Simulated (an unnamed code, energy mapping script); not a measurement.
# Spin model of MnSe from collinear orders

How strongly do the moments of MnSe couple under PBE+U (4 eV)? The plan is to run several orders and fit a Heisenberg model.

Program: the unnamed code. Level of theory: PBE with U = 4 eV on Mn d, ortho-atomic projectors; plane waves, U on orthogonalised atomic orbitals unless named otherwise, collinear spin, no spin–orbit coupling. Results are calculated unless marked as measured.

The database entry behind the starting cell is an old determination (1938), so it need not match the best structure at ambient conditions.

### 1. The structure

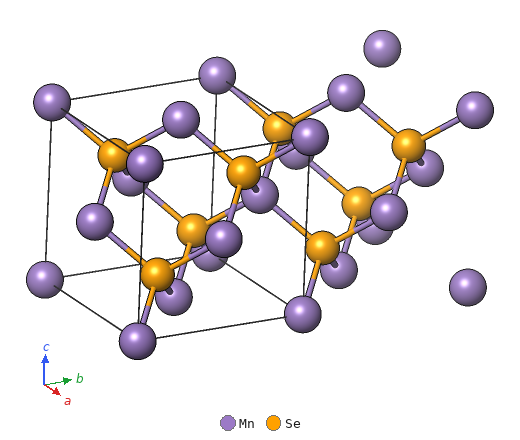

The cell as given, slightly off an axis (manganese light purple, selenium orange). 1×2×1 cells are drawn. This picture shows the conventional cell, with its axes. Bonds to atoms that aren't drawn are left out. Some periodic images of atoms are drawn too.

The U corrects the self-interaction that lets semilocal functionals spread d and f electrons too far. Its value here is typed, not computed.

### 2. A first run with parallel moments

One run in the crystal's own cell, under PBE with U = 3.8 eV on Mn d, ortho-atomic projectors, shows which elements keep a moment. Transition or f elements with 0.3 μB or more enter the spin model; moments induced on other atoms do not.

input.yaml reads:

```yaml
crystal:
  lattice:
    - [0.0, 2.91, 2.91]
    - [2.91, 0.0, 2.91]
    - [2.91, 2.91, 0.0]
  atoms:
    - { symbol: Mn, position: [0.0, 0.0, 0.0], spin: 4.5 }
    - { symbol: Se, position: [0.25, 0.25, 0.25] }
magnetization:
  spin_polarized: true
kpoints:
  mp_grid: { grid: [8, 8, 8] }
hamiltonian:
  xc: pbe
  hubbard:
    sites: [{ species: Mn, l: d, u_eff: 3.8 }]
    projectors: ortho-atomic
scf:
  occupations: { method: fermi_dirac, width: 0.05 }
output:
  eigenvalues: true
```

Launch:

```
> dft run input.yaml --threads 4 --pin off --max-ram 8192MiB --backend cpu --events-out ev --progress --plain --runs-dir out
```

Numbers of over 12 decimals in the logs are rounded to 6 here.

The program printed:

```text
Engine: dft, aarch64-unknown-linux-gnu
Pseudopotentials: kind: paw
Pseudopotential: Mn, paw, valence charge 15, recommended cutoff 420 eV (normal), Mn.paw
Pseudopotential: Se, paw, valence charge 16, recommended cutoff 420 eV (normal), Se.paw
Functional definition: PBE
  parameter kappa = 0.804
  parameter beta = 0.066725
  exchange = pbe_x(kappa = kappa, mu = beta*pi^2/3)
  correlation = pbe_c(beta = beta)
Crystal: 2 atoms, lattice volume = 49.284 Å³
Basis set: ecut = 420 eV, 941 PW (Γ)
Bands: 22, of which v1, the nominal top of the filled ones, is band 16 counted from 1 (15 counted from 0)
Symmetry: 24 space group operations
Space group: F-43m (ITA 216), of the structure as read, at distance tolerance 3.7e-5 Å
Magnetic group: BNS 216.74 (UNI 1576), of the structure as read, at distance tolerance 3.7e-5 Å
k-points: 29 of 512 (time reversal used)
Non-local potential: Mn, projectors of the file, l = 0: 3, l = 1: 2, l = 2: 3, l = 3: 1
Non-local potential: Se, projectors of the file, l = 0: 2, l = 1: 2, l = 2: 3, l = 3: 1
PAW form: soft (Blöchl's): semilocal exchange-correlation on the pseudo side does not see the compensation charge
PAW one-centre angular grid: Mn, 590 points (default); XC on 64 Gauss nodes
PAW one-centre angular grid: Se, 590 points (default); XC on 64 Gauss nodes
Initial density: superposition of atomic densities (chi_scale 0.1, normalization cell, long waves kept (reshape's long-wave potential 0.00 eV rms))
Starting moments: Σ|m| = 4.5 μB on 1 of 2 sites
Initial wavefunctions: pseudopotential atomic-orbital guess
Functional: x = pbe(κ = 0.804, μ = 0.219515), c = pbe(β = 0.066725)
SCF iter   1: F=—  HF=-9369.344688 eV  |F-HF|=—  |Δ(HF+E_count)|=         —  Δρ=8.43e-2 (↑6.81e-2 ↓8.43e-2)  dr2=1.21e1  dr2_m=6.45e-2  M=4.471 μB ∫|m|=4.477 μB  β_m=1.00  ethr=3.10e-3  ⟨swp⟩=5.4  Hψ=5258  notcnv=0
preconditioner: auto → Kerker (q_TF=auto, 2.525 Å⁻¹)  [metal: Δε(μ)=0.035 eV  Ē_g=10.146 eV  σ=0.050 eV  W_gap=0.17  n_scr=14 (ndim 8)  ℏωp=19.1 eV  f_vac=0.034  D(μ)=4.37/eV (n_scr^D=58)]
spin=Collinear: Kerker preconditioning applied to the charge; magnetization (m = ρ↑ − ρ↓) channel mixes plain (no charge-response kernel on spin).
SCF iter   2: F=—  HF=-9368.057151 eV  |F-HF|=—  |Δ(HF+E_count)|=    1.29e0  Δρ=4.82e-2 (↑4.82e-2 ↓2.53e-2)  dr2=8.69e-1  dr2_m=5.12e-1  M=4.999 μB ∫|m|=5.004 μB  β_m=1.00  ethr=3.10e-3  ⟨swp⟩=3.0  Hψ=3218  notcnv=0  defer=32
preconditioner: auto → none  [insulator: Δε(μ)=0.348 eV  Ē_g=10.078 eV  σ=0.050 eV  W_gap=0.91  n_scr=14 (ndim 8)  ℏωp=19.1 eV  f_vac=0.033  D(μ)=0.02/eV (n_scr^D=0)  ε∞_Penn≈4.6]
[...]
SCF iter   8: F=—  HF=-9367.871158 eV  |F-HF|=—  |Δ(HF+E_count)|=   4.83e-5  Δρ=7.25e-5 (↑7.25e-5 ↓6.70e-5)  dr2=9.10e-7  dr2_m=2.04e-6  M=5.000 μB ∫|m|=5.000 μB  β_m=0.83  ethr=4.99e-8  ⟨swp⟩=2.0  Hψ=2046  notcnv=0  defer=35
SCF iter   9: F=—  HF=-9367.871161 eV  |F-HF|=—  |Δ(HF+E_count)|=   2.76e-6  Δρ=2.95e-5 (↑2.95e-5 ↓2.45e-5)  dr2=7.69e-7  dr2_m=1.56e-7  M=5.000 μB ∫|m|=5.000 μB  β_m=0.69  ethr=3.23e-10  ⟨swp⟩=7.1  Hψ=5587  notcnv=0
iter 10 met the thresholds in force, and the SCF goes on: an eigenvalue changes by 0.61 meV, over its tolerance of 0.50 meV (output.eigenvalues, Limitations)
SCF iter  10: F=-9367.871161 eV  HF=-9367.871160 eV  |F-HF|=3.53e-8  |Δ(HF+E_count)|=   5.24e-7  Δρ=8.06e-6 (↑8.06e-6 ↓7.93e-6)  dr2=1.14e-8  dr2_m=2.57e-8  M=5.000 μB ∫|m|=5.000 μB  β_m=0.79  ethr=3.23e-10  ⟨swp⟩=1.7  Hψ=3798  notcnv=0
SCF iter  11: F=-9367.871161 eV  HF=-9367.871161 eV  |F-HF|=1.19e-9  |Δ(HF+E_count)|=   5.38e-8  Δρ=1.77e-6 (↑1.16e-6 ↓1.77e-6)  dr2=5.88e-10  dr2_m=8.90e-10  M=5.000 μB ∫|m|=5.000 μB  ethr=3.66e-11  ⟨swp⟩=1.1  Hψ=3652  notcnv=0
SCF 1 converged in 11 iterations: F = -9367.871161 eV  dr2 = 5.88e-10
[...]
SCF converged after 11 iterations
an eigenvalue changed by more than its tolerance at an iteration that met the thresholds in force, so the SCF went on 1 time: the last check found none over its tolerance
Magnetization: 5.0000 μB (18.0000 up, 13.0000 down)
Absolute magnetization: 5.0000 μB (∫|ρ↑−ρ↓|, with the PAW one-centre terms)
Spin contamination: 0.0162 ħ² per cell (⟨S²⟩ above its minimum at these occupations)
Per-site moments (μB) at R_I (Å): [(4.413282, 1.039555), (0.030430, 1.039555)]
Free energy (F): -9367.871161 eV
Harris-Foulkes:  -9367.871161 eV  (|F-HF|=1.19e-9)
Internal energy: -9367.871159 eV  (E = F + TS)
E sigma→0 (E₀):  -9367.871160 eV
Entropy (-TS):   -0.000001 eV (-0.001 meV/atom)
Fermi energy:    8.605515 eV
--- Per-component energies (eV) ---
  E_band       = -743.928393
  E_kinetic    = 416.914684
  E_local      = -5128.546172  (includes V_loc(G=0)·N_el)
  E_nonlocal   = -344.341480
  E_hartree    = 2323.992352
  E_xc         = -215.522367
  E_vxc        = -240.439992  (∫ρ·V_xc dr)
  E_hubbard    = 0.552184  (on-site DFT+U / exact-exchange correction)
  E_vhub       = -8.898356  (the Hubbard potential's part of the band-sum identity)
  E_paw        = -3216.568193  (= ΣΔE_a)
  E_vpaw       = -86.601356  (= ΣTr[D̂ρ^β])
  E_aug_tail   = -0.000639  (compensation charges beyond the density's cutoff)
  E_ewald      = -3204.351529
  E_smearing   = -0.000001  (= −TS)
  E_closure    = -0.000000  (closes the sum)
  Σ components = -9367.871161   (vs F -9367.871161, Δ=0.00e0)
--- Band table (eV; the first three rows and the last of 58) ---
  k-point 0 ↑: bands = [... 12 lower, 1.9144, 2.7397, 2.7397, 8.1696, 8.1696, 8.1696, 8.9774, 13.7122, ... 2 higher]
  k-point 1 ↑: bands = [... 12 lower, 1.9499, 2.7347, 2.7347, 7.0091, 8.0002, 8.0002, 9.9015, 13.6447, ... 2 higher]
  k-point 2 ↑: bands = [... 12 lower, 2.0256, 2.7415, 2.7415, 5.4726, 7.6250, 7.6250, 10.6134, 14.0186, ... 2 higher]
  k-point 28 ↓: bands = [... 12 lower, 5.1465, 9.5461, 10.2408, 10.8180, 10.8700, 11.3773, 14.2653, 15.3509, ... 2 higher]
Occupation matrices written to <dir>
```

Elapsed: 2.6 s, on 4 threads of Arm Neoverse V1, shared host; peak memory 0.37 GiB; 9.4 s of CPU time.

Reading the cycles: dr2 is the Hartree energy of the density residual (eV), the measure of convergence; HF is the Harris–Foulkes estimate of the energy, which meets the free energy F at convergence.

Spin moment in the sphere by atom:

```
atom  spin moment in the sphere (μB)
 Mn1                            4.41
 Se2                            0.03
```

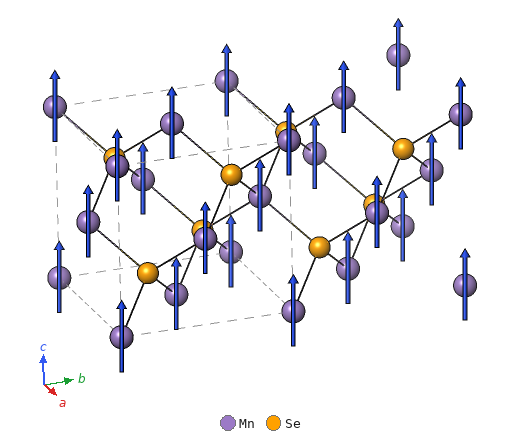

Spin moment in the sphere as arrows, the longest 4.41 μB. Up and down stand for the sign. Arrows give size and sign along the axis of quantisation, drawn up and down the page. Bonds to atoms that aren't drawn are left out. 1×2×1 conventional cells are drawn. Some periodic images of atoms are drawn too.

The run ends ferromagnetic; Mn carries the moments.

### 3. Seed run in the crystal's own cell

A corrected shell can settle in several orbital fillings. One parallel run, with an occupation width a fifth wider than the orders use, therefore is to supply the occupation matrices. All orders start from them.

input.yaml, the sections that differ from step 2:

```yaml
kpoints:
  mp_grid: { grid: [7, 7, 7] }
hamiltonian:
  xc: pbe
  hubbard:
    sites: [{ species: Mn, l: d, u_eff: 4.0 }]
    projectors: ortho-atomic
scf:
  occupations: { method: fermi_dirac, width: 0.06 }
# crystal, magnetization, output: as in step 2
```

The program printed:

```text
[...]
Crystal: 2 atoms, lattice volume = 49.284 Å³
Basis set: ecut = 420 eV, 941 PW (Γ)
Bands: 22, of which v1, the nominal top of the filled ones, is band 16 counted from 1 (15 counted from 0)
Symmetry: 24 space group operations
[...]
k-points: 20 of 343 (time reversal used)
[...]
Starting moments: Σ|m| = 4.5 μB on 1 of 2 sites
[...]
SCF iter   1: F=—  HF=-9369.257824 eV  |F-HF|=—  |Δ(HF+E_count)|=         —  Δρ=7.89e-2 (↑6.83e-2 ↓7.89e-2)  dr2=1.12e1  dr2_m=4.91e-2  M=4.542 μB ∫|m|=4.548 μB  β_m=1.00  ethr=3.10e-3  ⟨swp⟩=5.4  Hψ=3669  notcnv=0
[...]
SCF iter  11: F=-9367.841886 eV  HF=-9367.841886 eV  |F-HF|=2.19e-9  |Δ(HF+E_count)|=   4.04e-8  Δρ=2.45e-6 (↑1.42e-6 ↓2.45e-6)  dr2=1.05e-9  dr2_m=1.56e-9  M=5.000 μB ∫|m|=5.000 μB  ethr=5.99e-11  ⟨swp⟩=1.0  Hψ=2501  notcnv=0
SCF 1 converged in 11 iterations: F = -9367.841886 eV  dr2 = 1.05e-9
[...]
SCF converged after 11 iterations
[...]
Magnetization: 5.0000 μB (18.0000 up, 13.0000 down)
Absolute magnetization: 5.0000 μB (∫|ρ↑−ρ↓|, with the PAW one-centre terms)
[...]
Per-site moments (μB) at R_I (Å): [(4.419648, 1.039555), (0.027306, 1.039555)]
Free energy (F): -9367.841886 eV
[...]
Internal energy: -9367.841880 eV  (E = F + TS)
E sigma→0 (E₀):  -9367.841883 eV
Entropy (-TS):   -0.000006 eV (-0.003 meV/atom)
Fermi energy:    8.604647 eV
[...]
--- Band table (eV; the first three rows and the last of 40) ---
  k-point 0 ↑: bands = [... 12 lower, 1.8172, 2.6236, 2.6236, 8.1557, 8.1557, 8.1557, 8.9790, 13.7117, ... 2 higher]
  k-point 1 ↑: bands = [... 12 lower, 1.8622, 2.6180, 2.6180, 6.7727, 7.9400, 7.9400, 10.0431, 13.6523, ... 2 higher]
  k-point 2 ↑: bands = [... 12 lower, 1.9469, 2.6345, 2.6345, 5.0153, 7.5006, 7.5006, 10.6996, 14.2597, ... 2 higher]
  k-point 19 ↓: bands = [... 12 lower, 5.3222, 9.6716, 10.3497, 10.7921, 11.0469, 11.4289, 13.9270, 14.9969, ... 2 higher]
Occupation matrices written to <dir>
```

Elapsed: 2 s, on 4 threads; peak memory 0.35 GiB; 7 s of CPU time.

This step gave:

```
final state                       : ferromagnetic
electrons in the corrected shells : 5.259 e
largest moment                    : 4.42 μB
```

### 4. Parallel start in cell A (4 atoms)

The parallel order is the zero of energy for this cell and mesh.

input.yaml reads:

```yaml
crystal:
  lattice:
    - [0.0, -2.91, -2.91]
    - [-2.91, 0.0, -2.91]
    - [2.91, 2.91, -5.82]
  atoms:
    - { symbol: Mn, position: [0.5, 0.5, 0.5], spin: 4.5 }
    - { symbol: Mn, position: [0.0, 0.0, 0.0], spin: 4.5 }
    - { symbol: Se, position: [0.125, 0.125, 0.625] }
    - { symbol: Se, position: [0.625, 0.625, 0.125] }
magnetization:
  spin_polarized: true
kpoints:
  mp_grid: { grid: [6, 6, 6] }
hamiltonian:
  xc: pbe
  hubbard:
    sites:
      - { species: Mn, l: d, u_eff: 4.0 }
      - { site: 0, l: d, u_eff: 4.0, starting_ns: [{ spin: up, occupation_matrix: mn1_major }, { spin: down, occupation_matrix: mn1_minor }] }
      - { site: 1, l: d, u_eff: 4.0, starting_ns: [{ spin: up, occupation_matrix: mn1_major }, { spin: down, occupation_matrix: mn1_minor }] }
    projectors: ortho-atomic
    occupation_matrices:
      mn1_major:
        matrix:
          - [0.997, 0.0, 0.0, 0.0, 0.0]
          - [0.0, 0.994, 0.0, 0.0, 0.0]
          - [0.0, 0.0, 0.994, 0.0, 0.0]
          - [0.0, 0.0, 0.0, 0.997, 0.0]
          - [0.0, 0.0, 0.0, 0.0, 0.994]
      mn1_minor:
        matrix:
          - [0.025, 0.0, 0.0, 0.0, 0.0]
          - [0.0, 0.077, 0.0, 0.0, 0.0]
          - [0.0, 0.0, 0.077, 0.0, 0.0]
          - [0.0, 0.0, 0.0, 0.025, 0.0]
          - [0.0, 0.0, 0.0, 0.0, 0.077]
scf:
  occupations: { method: fermi_dirac, width: 0.05 }
output:
  eigenvalues: true
  write_density: true
  write_potential: true
  elf: true
  volumetric_format: npy
```

The program printed:

```text
[...]
Crystal: 4 atoms, lattice volume = 98.569 Å³
Basis set: ecut = 420 eV, 1901 PW (Γ)
Bands: 43, of which v1, the nominal top of the filled ones, is band 31 counted from 1 (30 counted from 0)
Symmetry: 12 space group operations
[...]
k-points: 32 of 216 (time reversal used)
[...]
Starting moments: Σ|m| = 9 μB on 2 of 4 sites
[...]
SCF iter   1: F=—  HF=-18738.659046 eV  |F-HF|=—  |Δ(HF+E_count)|=         —  Δρ=8.22e-2 (↑6.81e-2 ↓8.22e-2)  dr2=2.33e1  dr2_m=1.29e-1  M=9.012 μB ∫|m|=9.024 μB  β_m=1.00  ethr=3.10e-3  ⟨swp⟩=6.5  Hψ=9942  notcnv=0  defer=3
[...]
SCF iter   2: F=—  HF=-18736.050809 eV  |F-HF|=—  |Δ(HF+E_count)|=    2.61e0  Δρ=4.77e-2 (↑4.77e-2 ↓2.56e-2)  dr2=1.64e0  dr2_m=1.02e0  M=10.000 μB ∫|m|=10.009 μB  β_m=1.00  ethr=3.10e-3  ⟨swp⟩=3.0  Hψ=6180  notcnv=0  defer=186
[...]
spin=Collinear: Resta preconditioning applied to the charge; magnetization (m = ρ↑ − ρ↓) channel mixes plain (no charge-response kernel on spin).
SCF iter   3: F=—  HF=-18735.531498 eV  |F-HF|=—  |Δ(HF+E_count)|=   5.19e-1  Δρ=1.33e-2 (↑1.33e-2 ↓9.72e-3)  dr2=5.24e-1  dr2_m=1.48e-2  M=10.000 μB ∫|m|=10.004 μB  β_m=1.00  ethr=2.65e-3  ⟨swp⟩=2.1  Hψ=3642  notcnv=0  defer=233
[...]
SCF iter  11: F=-18735.683085 eV  HF=-18735.683085 eV  |F-HF|=3.34e-8  |Δ(HF+E_count)|=   1.60e-6  Δρ=1.76e-6 (↑1.58e-6 ↓1.76e-6)  dr2=1.25e-8  dr2_m=5.18e-10  M=10.000 μB ∫|m|=10.000 μB  ethr=1.61e-10  ⟨swp⟩=7.6  Hψ=10992  notcnv=0
SCF 1 converged in 11 iterations: F = -18735.683085 eV  dr2 = 1.25e-8
[...]
SCF converged after 11 iterations
Magnetization: 10.0000 μB (36.0000 up, 26.0000 down)
Absolute magnetization: 10.0000 μB (∫|ρ↑−ρ↓|, with the PAW one-centre terms)
[...]
Per-site moments (μB) at R_I (Å): [(4.419620, 1.039555), (4.419620, 1.039555), (0.027377, 1.039555), (0.027377, 1.039555)]
Free energy (F): -18735.683085 eV
[...]
Internal energy: -18735.683082 eV  (E = F + TS)
E sigma→0 (E₀):  -18735.683084 eV
Entropy (-TS):   -0.000002 eV (-0.001 meV/atom)
Fermi energy:    8.601446 eV
[...]
--- Specified on-site occupations, and those of the state reported ---
  electrons in the specified blocks: 10.5140 specified, 10.5176 found
  site 1 (l=d) ↑: largest change of an orbital's occupation 0.0005; electrons 4.9760 specified, 4.9775 found; spectral distance 0.0008
[...]
site 0 (l=d) ↓: largest change of an orbital's occupation 0.0005; electrons 0.2810 specified, 0.2813 found; spectral distance 0.0010
[...]
--- Band table (eV; the first three rows and the last of 64) ---
  k-point 0 ↑: bands = [... 27 lower, 2.6650, 2.6988, 2.6988, 3.1226, 7.1256, 7.1256, 8.1558, 8.1558, ... 8 higher]
  k-point 1 ↑: bands = [... 27 lower, 2.6209, 2.6837, 2.6837, 3.6306, 7.1893, 7.1893, 7.4862, 8.0771, ... 8 higher]
  k-point 2 ↑: bands = [... 27 lower, 2.6177, 2.6513, 2.6513, 4.4708, 6.4775, 7.3649, 7.3649, 7.8726, ... 8 higher]
  k-point 31 ↓: bands = [... 27 lower, 9.8145, 10.4231, 10.4231, 10.7022, 10.7022, 11.1262, 11.1262, 11.4333, ... 8 higher]
Occupation matrices written to <dir>
```

Elapsed: 9.6 s, on 4 threads; peak memory 0.52 GiB; 37 s of CPU time.

Spin moment in the sphere by atom:

```
atom  spin moment in the sphere (μB)
 Mn1                            4.42
 Mn2                            4.42
 Se3                            0.03
 Se4                            0.03
```

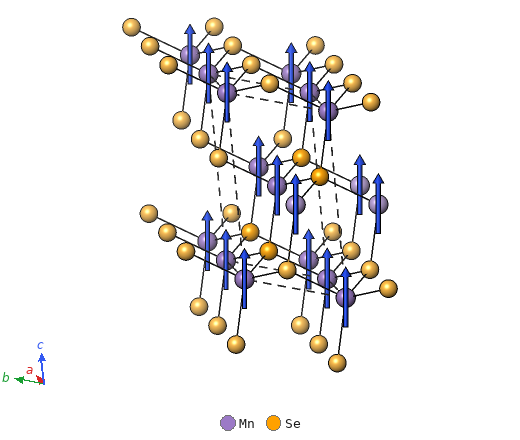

Spin moment in the sphere as arrows, the longest 4.42 μB. Up and down stand for the sign. Arrows give size and sign along the axis of quantisation, drawn up and down the page. 2×1×1 cells are drawn. Some periodic images of atoms are drawn too.

The run ends ferromagnetic.

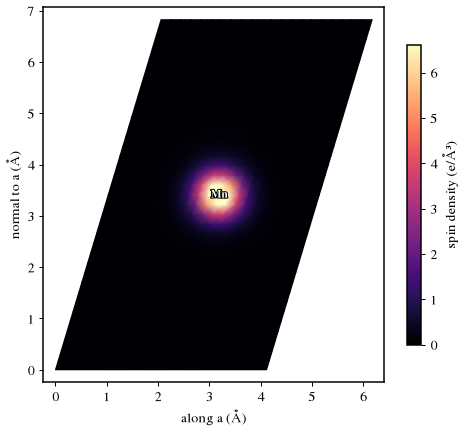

Spin density in the ac plane at fractional y = 0.000, with atoms of Mn within 0.2 Å of it. The map starts off the cell's origin, so that atoms lie inside it.

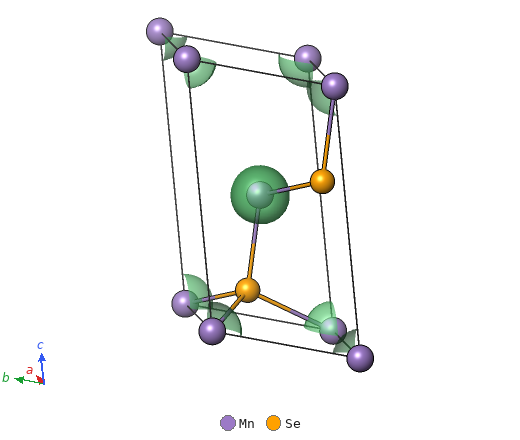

Surface of spin density = 0.51 e/Å³, which holds about 70 % of the integral of its size. Bonds to atoms that aren't drawn are left out.

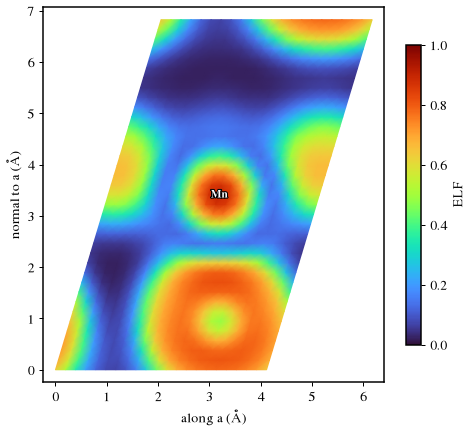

ELF in the ac plane at fractional y = 0.000, with atoms of Mn within 0.2 Å of it. It is the smooth field of the valence electrons, not physical close to the nuclei. The map starts off the cell's origin, so that atoms lie inside it.

(Part 1 of 2 ends here.)

[Logs and program files are shortened in this print: banners, set-up blocks, solver, clock and traceback lines can be left out without a mark of their own.]

[Logs are printed without paths, hosts, clocks, repeated set-up lines and the standing remarks that a program may print on its own settings, such as how far it seeks lower states.]

[Hosts, paths, dates, database ids (printed as entryN), source tags and the programs' standing remarks are cut or masked in the printed files.]

[Where a cell is said to come from a database of computed structures, the database is the Materials Project.]
